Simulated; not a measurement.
# C3H11AlO2: single points with varied inputs

How do the results and run time of C3H11AlO2 respond when the settings are drawn wide?

The runs use an electronic-structure code, Gaussian basis; the settings change from run to run.

## (1) The relaxed structure

An earlier PBE0-D4 in a triple-zeta def2 set relaxation fixed the geometry.

SMILES `C[O][Al-]([CH3])([CH3])[OH2+]`, 17 atoms, charge 0, spin multiplicity 1.

Atoms are counted from 1 here; the program's logs count them from 0.

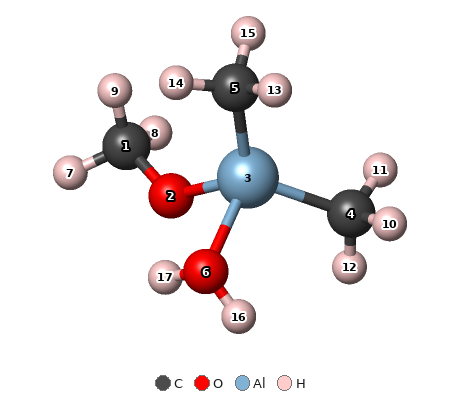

The structure; carbon dark grey, oxygen red, aluminium light blue, hydrogen pink; atoms are numbered from 1 in the order of the file.

Coordinates:

```
C    -1.3220   -1.9768    0.6236
O    -0.3361   -1.0202    0.8563
Al    0.2323    0.3166   -0.1232
C     2.0481    0.1710   -0.8586
C    -1.1486    1.3595   -1.0384
O     0.5830    1.1599    1.6655
H    -1.6936   -2.3779    1.5735
H    -0.9344   -2.8229    0.0408
H    -2.1839   -1.5646    0.0806
H     2.4967    1.1494   -1.0647
H     2.0397   -0.3662   -1.8133
H     2.7330   -0.3769   -0.2023
H    -0.7774    2.3394   -1.3559
H    -2.0263    1.5308   -0.4074
H    -1.5002    0.8522   -1.9437
H     1.5149    1.2664    1.8832
H     0.2557    0.3596    2.1240
```

## (2) wB97X/STO-3G

This run has atoms shaken by 0.08 Å.

Input file in.yaml:

```yaml
crystal:
  periodic: [false, false, false]
  atoms:
    - {symbol: C, position_ang: [-1.415882, -2.000393, 0.628504]}
    - {symbol: O, position_ang: [-0.326752, -0.927652, 0.867527]}
    - {symbol: Al, position_ang: [0.109713, 0.288129, -0.151272]}
    - {symbol: C, position_ang: [2.058670, 0.341991, -0.942054]}
    - {symbol: C, position_ang: [-1.232122, 1.341212, -1.050148]}
    - {symbol: O, position_ang: [0.511312, 1.247556, 1.603516]}
    - {symbol: H, position_ang: [-1.677140, -2.322162, 1.629639]}
    - {symbol: H, position_ang: [-1.100242, -2.591839, 0.105461]}
    - {symbol: H, position_ang: [-2.220214, -1.619517, -0.036160]}
    - {symbol: H, position_ang: [2.560936, 1.177515, -1.022190]}
    - {symbol: H, position_ang: [1.903594, -0.292096, -1.840016]}
    - {symbol: H, position_ang: [2.685931, -0.417188, -0.122413]}
    - {symbol: H, position_ang: [-0.742012, 2.310846, -1.426613]}
    - {symbol: H, position_ang: [-1.996864, 1.624385, -0.413798]}
    - {symbol: H, position_ang: [-1.601983, 0.865901, -1.816914]}
    - {symbol: H, position_ang: [1.554551, 1.326662, 1.724531]}
    - {symbol: H, position_ang: [0.301604, 0.411551, 2.233588]}
basis:
  gaussian: {orbitals: STO-3G}
hamiltonian: {xc: {name: wB97X}}
output: {forces: true}
```

Started as:

```console
dft run in.yaml --threads 4 --pin off --events-out ev --progress --plain --max-ram 11315MiB
```

The log of the run (excerpt; [...] marks lines left out):

```text
Functional definition: wB97X
  name "wB97X"
  cite "Chai & Head-Gordon, J. Chem. Phys. 128, 084106 (2008) doi:10.1063/1.2834918"
  cite "Becke, J. Chem. Phys. 107, 8554 (1997) doi:10.1063/1.475007"
[...]
  # The coefficients of nought are those of the uniform gas.
[...]
      + exact_x_lr(omega)
[...]
      + integral(e_c_pw_opposite_spin*poly(b97_u_opposite, 1, cos1, cos2, cos3, cos4))
604 factors; integrals over basis functions are off by at most 6.9e-5 eV
254 factors; integrals over basis functions are off by at most 1.8e-6 eV
[...]
mean field -13802.99098281 eV, -507.2505626150 hartree, gradient 1.1e-5 eV, S^2 0.000000; 0 other end points of the search recorded, 0 dependent functions left out
[...]
reference -13802.99095688 eV, -507.2505616621 hartree; 29, 29 occupied and 16, 16 virtual orbitals, 604 factors
Total energy: -13802.99095688 eV, -507.2505616621 hartree
Atom 0 at    -1.415882    -2.000393     0.628504 Å, force    -4.634952    18.080156    10.666920 eV/Å
Atom 1 at    -0.326752    -0.927652     0.867527 Å, force    -2.338064    -4.076501     1.540376 eV/Å
Atom 2 at     0.109713     0.288129    -0.151272 Å, force     2.952246     3.436314    -1.715522 eV/Å
Atom 3 at     2.058670     0.341991    -0.942054 Å, force    -4.958305   -10.140980     5.490365 eV/Å
Atom 4 at    -1.232122     1.341212    -1.050148 Å, force     6.014283     3.830971     3.270439 eV/Å
Atom 5 at     0.511312     1.247556     1.603516 Å, force     1.267419    -1.749644     0.436372 eV/Å
Atom 6 at    -1.677140    -2.322162     1.629639 Å, force    -0.879594    -0.573424     0.120251 eV/Å
Atom 7 at    -1.100242    -2.591839     0.105461 Å, force     8.496880   -15.624688   -11.777160 eV/Å
Atom 8 at    -2.220214    -1.619517    -0.036160 Å, force    -0.733367     0.494689     1.268320 eV/Å
Atom 9 at     2.560936     1.177515    -1.022190 Å, force     3.190197     5.507223    -1.163804 eV/Å
Atom 10 at     1.903594    -0.292096    -1.840016 Å, force     1.029439     0.958643     0.032748 eV/Å
Atom 11 at     2.685931    -0.417188    -0.122413 Å, force    -1.976844     2.917950    -3.236432 eV/Å
Atom 12 at    -0.742012     2.310846    -1.426613 Å, force    -0.981593    -1.780162     0.547632 eV/Å
Atom 13 at    -1.996864     1.624385    -0.413798 Å, force    -2.157654     0.721006     1.657718 eV/Å
Atom 14 at    -1.601983     0.865901    -1.816914 Å, force    -2.674648    -3.079749    -5.374598 eV/Å
Atom 15 at     1.554551     1.326662     1.724531 Å, force    -1.821488    -0.213593    -0.275529 eV/Å
Atom 16 at     0.301604     0.411551     2.233588 Å, force     0.206045     1.291790    -1.488096 eV/Å
Dipole moment:     0.090380    -0.062971     0.573484 e Å
```

It took 2.1 s on 4 threads of Arm Neoverse V2, shared host.

Largest force 21.498 eV/Å, dipole 2.80 D.

## (3) wB97/pcseg-2

Input file in.yaml:

```yaml
crystal:
  periodic: [false, false, false]
  atoms:
    - {symbol: C, position_ang: [-1.321988, -1.976785, 0.623621]}
    - {symbol: O, position_ang: [-0.336127, -1.020211, 0.856303]}
    - {symbol: Al, position_ang: [0.232337, 0.316586, -0.123171]}
    - {symbol: C, position_ang: [2.048090, 0.171019, -0.858577]}
    - {symbol: C, position_ang: [-1.148554, 1.359524, -1.038428]}
    - {symbol: O, position_ang: [0.582974, 1.159916, 1.665539]}
    - {symbol: H, position_ang: [-1.693578, -2.377889, 1.573549]}
    - {symbol: H, position_ang: [-0.934375, -2.822864, 0.040773]}
    - {symbol: H, position_ang: [-2.183920, -1.564613, 0.080584]}
    - {symbol: H, position_ang: [2.496709, 1.149445, -1.064746]}
    - {symbol: H, position_ang: [2.039722, -0.366208, -1.813335]}
    - {symbol: H, position_ang: [2.732966, -0.376903, -0.202279]}
    - {symbol: H, position_ang: [-0.777353, 2.339430, -1.355864]}
    - {symbol: H, position_ang: [-2.026256, 1.530751, -0.407352]}
    - {symbol: H, position_ang: [-1.500218, 0.852183, -1.943650]}
    - {symbol: H, position_ang: [1.514865, 1.266415, 1.883218]}
    - {symbol: H, position_ang: [0.255706, 0.359603, 2.124015]}
basis:
  gaussian: {orbitals: pcseg-2}
hamiltonian: {xc: {name: wB97}}
output: {forces: true}
```

Same command.

The log of the run (excerpt; [...] marks lines left out):

```text
Functional definition: wB97
  name "wB97"
  cite "Chai & Head-Gordon, J. Chem. Phys. 128, 084106 (2008) doi:10.1063/1.2834918"
  cite "Becke, J. Chem. Phys. 107, 8554 (1997) doi:10.1063/1.475007"
[...]
  # The coefficients of nought are those of the uniform gas.
[...]
      + integral(e_c_pw_opposite_spin*poly(b97_u_opposite, 1, cos1, cos2, cos3, cos4))
1620 factors; their error is unknown
582 factors; integrals over basis functions are off by at most 2.0e-5 eV
[...]
mean field -13985.86734259 eV, -513.9711448788 hartree, gradient 2.9e-5 eV, S^2 0.000000; 0 other end points of the search recorded, 0 dependent functions left out
[...]
reference -13985.86732581 eV, -513.9711442621 hartree; 29, 29 occupied and 309, 309 virtual orbitals, 1620 factors
Total energy: -13985.86732581 eV, -513.9711442621 hartree
[...]
Atom 7 at    -0.934375    -2.822864     0.040773 Å, force    -0.012374     0.035184     0.021420 eV/Å
Atom 8 at    -2.183920    -1.564613     0.080584 Å, force     0.024281     0.019343     0.006682 eV/Å
Atom 9 at     2.496709     1.149445    -1.064746 Å, force    -0.005947    -0.033588     0.005061 eV/Å
Atom 10 at     2.039722    -0.366208    -1.813335 Å, force     0.014873     0.018253     0.032815 eV/Å
Atom 11 at     2.732966    -0.376903    -0.202279 Å, force    -0.016980     0.019963    -0.023423 eV/Å
Atom 12 at    -0.777353     2.339430    -1.355864 Å, force    -0.022076    -0.029828     0.008751 eV/Å
Atom 13 at    -2.026256     1.530751    -0.407352 Å, force     0.022024     0.001212    -0.025922 eV/Å
Atom 14 at    -1.500218     0.852183    -1.943650 Å, force    -0.000294     0.027536     0.024697 eV/Å
Atom 15 at     1.514865     1.266415     1.883218 Å, force    -0.096723     0.025734     0.019527 eV/Å
Atom 16 at     0.255706     0.359603     2.124015 Å, force     0.046397     0.131661     0.008480 eV/Å
Dipole moment:     0.212736     0.069310     0.468418 e Å
```

It took 10 s on 4 threads of Arm Neoverse V2, shared host; peak memory 0.83 GiB.

Largest force 0.368 eV/Å, dipole 2.49 D.

## (4) revPBE0/def2-SVP

Options: unrestricted orbitals, D3(BJ) dispersion, high accuracy.

in.yaml, as its differences from that of step 3:

```diff
@@ -21,4 +21,6 @@
 basis:
-  gaussian: {orbitals: pcseg-2}
-hamiltonian: {xc: {name: wB97}}
+  gaussian: {orbitals: def2-SVP}
+magnetization: {spin_polarized: true, initial_magnetization: 0}
+hamiltonian: {xc: {name: revPBE0}, dispersion: d3bj}
+accuracy: high
 output: {forces: true}
```

Same command.

The log of the run (excerpt; [...] marks lines left out):

```text
Functional definition: revPBE0
  name "revPBE0"
  cite "Zhang & Yang, Phys. Rev. Lett. 80, 890 (1998) doi:10.1103/PhysRevLett.80.890"
  cite "Adamo & Barone, J. Chem. Phys. 110, 6158 (1999) doi:10.1063/1.478522"
  cite "Perdew, Burke & Ernzerhof, Phys. Rev. Lett. 77, 3865 (1996) doi:10.1103/PhysRevLett.77.3865"
[...]
3484 factors; integrals over basis functions are off by at most 5.5e-8 eV
[...]
mean field -13971.48791218 eV, -513.4427105579 hartree, gradient 4.5e-8 eV, S^2 0.000000; 0 other end points of the search recorded, 0 dependent functions left out
[...]
reference -13971.48791646 eV, -513.4427107153 hartree; 29, 29 occupied and 114, 114 virtual orbitals, 3484 factors
Total energy: -13972.16500342 eV, -513.4675932019 hartree
Atom 0 at    -1.321988    -1.976785     0.623621 Å, force     0.320711     0.292573     0.116273 eV/Å
[...]
Atom 7 at    -0.934375    -2.822864     0.040773 Å, force     0.065844    -0.258056    -0.161911 eV/Å
Atom 8 at    -2.183920    -1.564613     0.080584 Å, force    -0.254595     0.081268    -0.150154 eV/Å
Atom 9 at     2.496709     1.149445    -1.064746 Å, force     0.122926     0.262464    -0.059586 eV/Å
Atom 10 at     2.039722    -0.366208    -1.813335 Å, force    -0.009914    -0.144653    -0.257506 eV/Å
Atom 11 at     2.732966    -0.376903    -0.202279 Å, force     0.186504    -0.148174     0.177239 eV/Å
Atom 12 at    -0.777353     2.339430    -1.355864 Å, force     0.101906     0.264937    -0.087526 eV/Å
Atom 13 at    -2.026256     1.530751    -0.407352 Å, force    -0.237150     0.039798     0.174296 eV/Å
Atom 14 at    -1.500218     0.852183    -1.943650 Å, force    -0.095502    -0.136948    -0.243119 eV/Å
Atom 15 at     1.514865     1.266415     1.883218 Å, force     0.122100    -0.038632     0.072651 eV/Å
Atom 16 at     0.255706     0.359603     2.124015 Å, force     0.005565    -0.123108     0.048474 eV/Å
Dipole moment:     0.220531     0.072605     0.488793 e Å
```

Wall time 11 s (4 threads of Arm Neoverse V2, shared host); peak memory 1.1 GiB.

Largest force 0.449 eV/Å, dipole 2.60 D, ⟨S²⟩ 0.000.

## (5) B3LYP5/aug-pcseg-2

Set apart from the defaults: atoms shaken by 0.03 Å, finite nuclei.

Input file in.yaml:

```yaml
crystal:
  periodic: [false, false, false]
  atoms:
    - {symbol: C, position_ang: [-1.246368, -1.989218, 0.623314]}
    - {symbol: O, position_ang: [-0.399887, -0.962413, 0.859875]}
    - {symbol: Al, position_ang: [0.213908, 0.293512, -0.125810]}
    - {symbol: C, position_ang: [2.068081, 0.160845, -0.836990]}
    - {symbol: C, position_ang: [-1.140062, 1.366712, -1.062781]}
    - {symbol: O, position_ang: [0.517208, 1.101080, 1.654801]}
    - {symbol: H, position_ang: [-1.691560, -2.361861, 1.598487]}
    - {symbol: H, position_ang: [-0.957667, -2.793617, 0.053694]}
    - {symbol: H, position_ang: [-2.172330, -1.596685, 0.105930]}
    - {symbol: H, position_ang: [2.528660, 1.114382, -1.080915]}
    - {symbol: H, position_ang: [2.008311, -0.418073, -1.896451]}
    - {symbol: H, position_ang: [2.728307, -0.349638, -0.193330]}
    - {symbol: H, position_ang: [-0.774650, 2.305533, -1.337558]}
    - {symbol: H, position_ang: [-1.994205, 1.534492, -0.407171]}
    - {symbol: H, position_ang: [-1.499923, 0.811215, -1.982633]}
    - {symbol: H, position_ang: [1.527370, 1.252529, 1.868226]}
    - {symbol: H, position_ang: [0.237471, 0.397309, 2.090105]}
basis:
  gaussian: {orbitals: aug-pcseg-2, nuclear_model: gaussian}
hamiltonian: {xc: {name: B3LYP5}}
output: {forces: true}
```

The command is unchanged.

The log of the run (excerpt; [...] marks lines left out):

```text
Functional definition: B3LYP5
  name "B3LYP5"
  cite "Stephens, Devlin, Chabalowski & Frisch, J. Phys. Chem. 98, 11623 (1994) doi:10.1021/j100096a001"
  cite "Becke, Phys. Rev. A 38, 3098 (1988) doi:10.1103/PhysRevA.38.3098"
  cite "Lee, Yang & Parr, Phys. Rev. B 37, 785 (1988) doi:10.1103/PhysRevB.37.785"
  cite "Vosko, Wilk & Nusair, Can. J. Phys. 58, 1200 (1980) doi:10.1139/p80-159"
[...]
2019 factors; their error is unknown
[...]
mean field -13981.62679781 eV, -513.8153077324 hartree, gradient 3.1e-5 eV, S^2 0.000000; 0 other end points of the search recorded, 0 dependent functions left out
[...]
reference -13981.62720376 eV, -513.8153226510 hartree; 29, 29 occupied and 504, 504 virtual orbitals, 2019 factors
Total energy: -13981.62720376 eV, -513.8153226510 hartree
Atom 0 at    -1.246368    -1.989218     0.623314 Å, force    -4.429999     1.293754     1.919736 eV/Å
[...]
Atom 7 at    -0.957667    -2.793617     0.053694 Å, force     1.485506    -1.916093    -1.271281 eV/Å
Atom 8 at    -2.172330    -1.596685     0.105930 Å, force     0.515743    -0.366758     0.150702 eV/Å
Atom 9 at     2.528660     1.114382    -1.080915 Å, force    -0.007063     0.263903    -0.070950 eV/Å
Atom 10 at     2.008311    -0.418073    -1.896451 Å, force     0.293268     1.087294     2.354851 eV/Å
Atom 11 at     2.728307    -0.349638    -0.193330 Å, force     0.905987    -0.909411     0.636688 eV/Å
Atom 12 at    -0.774650     2.305533    -1.337558 Å, force     0.595867     1.542388    -0.699571 eV/Å
Atom 13 at    -1.994205     1.534492    -0.407171 Å, force    -0.200848    -0.066959    -0.039407 eV/Å
Atom 14 at    -1.499923     0.811215    -1.982633 Å, force     0.276586     0.733613     0.867967 eV/Å
Atom 15 at     1.527370     1.252529     1.868226 Å, force    -3.060749    -0.453144    -0.526734 eV/Å
Atom 16 at     0.237471     0.397309     2.090105 Å, force    -2.089504    -5.424214     3.620693 eV/Å
Dipole moment:     0.296802     0.082753     0.501619 e Å
```

It took 22 s on 4 threads of Arm Neoverse V2, shared host; peak memory 3.5 GiB.

Largest force 8.774 eV/Å, dipole 2.83 D.

## (6) wPBEh/6-31++G**

Options: finite nuclei.

Input file in.yaml:

```yaml
crystal:
  periodic: [false, false, false]
  atoms:
    - {symbol: C, position_ang: [-1.321988, -1.976785, 0.623621]}
    - {symbol: O, position_ang: [-0.336127, -1.020211, 0.856303]}
    - {symbol: Al, position_ang: [0.232337, 0.316586, -0.123171]}
    - {symbol: C, position_ang: [2.048090, 0.171019, -0.858577]}
    - {symbol: C, position_ang: [-1.148554, 1.359524, -1.038428]}
    - {symbol: O, position_ang: [0.582974, 1.159916, 1.665539]}
    - {symbol: H, position_ang: [-1.693578, -2.377889, 1.573549]}
    - {symbol: H, position_ang: [-0.934375, -2.822864, 0.040773]}
    - {symbol: H, position_ang: [-2.183920, -1.564613, 0.080584]}
    - {symbol: H, position_ang: [2.496709, 1.149445, -1.064746]}
    - {symbol: H, position_ang: [2.039722, -0.366208, -1.813335]}
    - {symbol: H, position_ang: [2.732966, -0.376903, -0.202279]}
    - {symbol: H, position_ang: [-0.777353, 2.339430, -1.355864]}
    - {symbol: H, position_ang: [-2.026256, 1.530751, -0.407352]}
    - {symbol: H, position_ang: [-1.500218, 0.852183, -1.943650]}
    - {symbol: H, position_ang: [1.514865, 1.266415, 1.883218]}
    - {symbol: H, position_ang: [0.255706, 0.359603, 2.124015]}
basis:
  gaussian: {orbitals: "6-31++G**", nuclear_model: gaussian}
hamiltonian: {xc: {name: wPBEh}}
```

The command is unchanged.

The log of the run (excerpt; [...] marks lines left out):

```text
Functional definition: wPBEh
  name "wPBEh"
  cite "Heyd, Scuseria & Ernzerhof, J. Chem. Phys. 118, 8207 (2003) doi:10.1063/1.1564060"
  cite "Krukau, Vydrov, Izmaylov & Scuseria, J. Chem. Phys. 125, 224106 (2006) doi:10.1063/1.2404663"
  cite "Heyd & Scuseria, J. Chem. Phys. 120, 7274 (2004) doi:10.1063/1.1668634"
  cite "Ernzerhof & Perdew, J. Chem. Phys. 109, 3313 (1998) doi:10.1063/1.476928"
  cite "Perdew, Burke & Ernzerhof, Phys. Rev. Lett. 77, 3865 (1996) doi:10.1103/PhysRevLett.77.3865"
  parent pbe
[...]
1873 factors; their error is unknown
187 factors; integrals over basis functions are off by at most 6.8e-7 eV
[...]
mean field -13973.46866030 eV, -513.5155017088 hartree, gradient 7.9e-5 eV, S^2 0.000000; 0 other end points of the search recorded, 0 dependent functions left out
reference -13973.46876550 eV, -513.5155055747 hartree; 29, 29 occupied and 155, 155 virtual orbitals, 1873 factors
Total energy: -13973.46876550 eV, -513.5155055747 hartree
```

It took 2.6 s on 4 threads of Arm Neoverse V2, shared host; peak memory 0.44 GiB.

## (7) rPW86-PBE/def2-mTZVPP

Set apart from the defaults: rVV10 dispersion, relativity set to none.

in.yaml, as its differences from that of step 6:

```diff
@@ -21,3 +21,3 @@
 basis:
-  gaussian: {orbitals: "6-31++G**", nuclear_model: gaussian}
-hamiltonian: {xc: {name: wPBEh}}
+  gaussian: {orbitals: def2-mTZVPP}
+hamiltonian: {xc: {name: rPW86-PBE}, dispersion: rvv10, pseudopotentials: {relativity: none}}
```

Launched as before.

The log of the run (excerpt; [...] marks lines left out):

```text
Functional definition: rPW86-PBE+rVV10
  name "rPW86-PBE+rVV10"
  cite "Murray, Lee & Langreth, J. Chem. Theory Comput. 5, 2754 (2009) doi:10.1021/ct900365q"
  cite "Perdew, Burke & Ernzerhof, Phys. Rev. Lett. 77, 3865 (1996) doi:10.1103/PhysRevLett.77.3865"
  cite "Vydrov & Van Voorhis, J. Chem. Phys. 133, 244103 (2010) doi:10.1063/1.3521275"
  cite "Sabatini, Gorni & de Gironcoli, Phys. Rev. B 87, 041108(R) (2013) doi:10.1103/PhysRevB.87.041108"
  parent "pbe"
[...]
1723 factors; their error is unknown
[...]
mean field -14003.49628352 eV, -514.6189965085 hartree, gradient 1.4e-5 eV, S^2 0.000000; 0 other end points of the search recorded, 0 dependent functions left out
reference -14003.49640940 eV, -514.6190011347 hartree; 29, 29 occupied and 153, 153 virtual orbitals, 1723 factors
Total energy: -14003.49640940 eV, -514.6190011347 hartree
```

It took 6 s on 4 threads of Arm Neoverse V2, shared host; peak memory 0.34 GiB.

## (8) wPBEh/def2-mTZVPP

Options: high accuracy.

in.yaml, as its differences from that of step 7:

```diff
@@ -22,2 +22,4 @@
   gaussian: {orbitals: def2-mTZVPP}
-hamiltonian: {xc: {name: rPW86-PBE}, dispersion: rvv10, pseudopotentials: {relativity: none}}
+hamiltonian: {xc: {name: wPBEh}}
+accuracy: high
+output: {forces: true}
```

Same command.

The log of the run (excerpt; [...] marks lines left out):

```text
Functional definition: wPBEh
  name "wPBEh"
  cite "Heyd, Scuseria & Ernzerhof, J. Chem. Phys. 118, 8207 (2003) doi:10.1063/1.1564060"
  cite "Krukau, Vydrov, Izmaylov & Scuseria, J. Chem. Phys. 125, 224106 (2006) doi:10.1063/1.2404663"
  cite "Heyd & Scuseria, J. Chem. Phys. 120, 7274 (2004) doi:10.1063/1.1668634"
  cite "Ernzerhof & Perdew, J. Chem. Phys. 109, 3313 (1998) doi:10.1063/1.476928"
  cite "Perdew, Burke & Ernzerhof, Phys. Rev. Lett. 77, 3865 (1996) doi:10.1103/PhysRevLett.77.3865"
  parent pbe
[...]
4125 factors; integrals over basis functions are off by at most 1.2e-7 eV
132 factors; integrals over basis functions are off by at most 2.2e-9 eV
[...]
mean field -13976.15881258 eV, -513.6143629817 hartree, gradient 1.5e-8 eV, S^2 0.000000; 0 other end points of the search recorded, 0 dependent functions left out
[...]
Atom 7 at    -0.934375    -2.822864     0.040773 Å, force     0.002083    -0.010093    -0.000489 eV/Å
Atom 8 at    -2.183920    -1.564613     0.080584 Å, force    -0.007307     0.004449     0.002820 eV/Å
Atom 9 at     2.496709     1.149445    -1.064746 Å, force     0.016653     0.008361    -0.011493 eV/Å
Atom 10 at     2.039722    -0.366208    -1.813335 Å, force     0.013191    -0.005584    -0.012647 eV/Å
Atom 11 at     2.732966    -0.376903    -0.202279 Å, force     0.012441    -0.009413    -0.000952 eV/Å
Atom 12 at    -0.777353     2.339430    -1.355864 Å, force    -0.006270     0.016210    -0.008328 eV/Å
Atom 13 at    -2.026256     1.530751    -0.407352 Å, force    -0.014386     0.008339     0.002144 eV/Å
Atom 14 at    -1.500218     0.852183    -1.943650 Å, force    -0.011498     0.005455    -0.014993 eV/Å
Atom 15 at     1.514865     1.266415     1.883218 Å, force     0.036908    -0.018519     0.035361 eV/Å
Atom 16 at     0.255706     0.359603     2.124015 Å, force     0.007383    -0.048130     0.056485 eV/Å
Dipole moment:     0.205385     0.068263     0.470717 e Å
```

It took 12 s on 4 threads of Arm Neoverse V2, shared host; peak memory 1.2 GiB.

Largest force 0.155 eV/Å, dipole 2.49 D.

(Continued in part 2 of 2.)
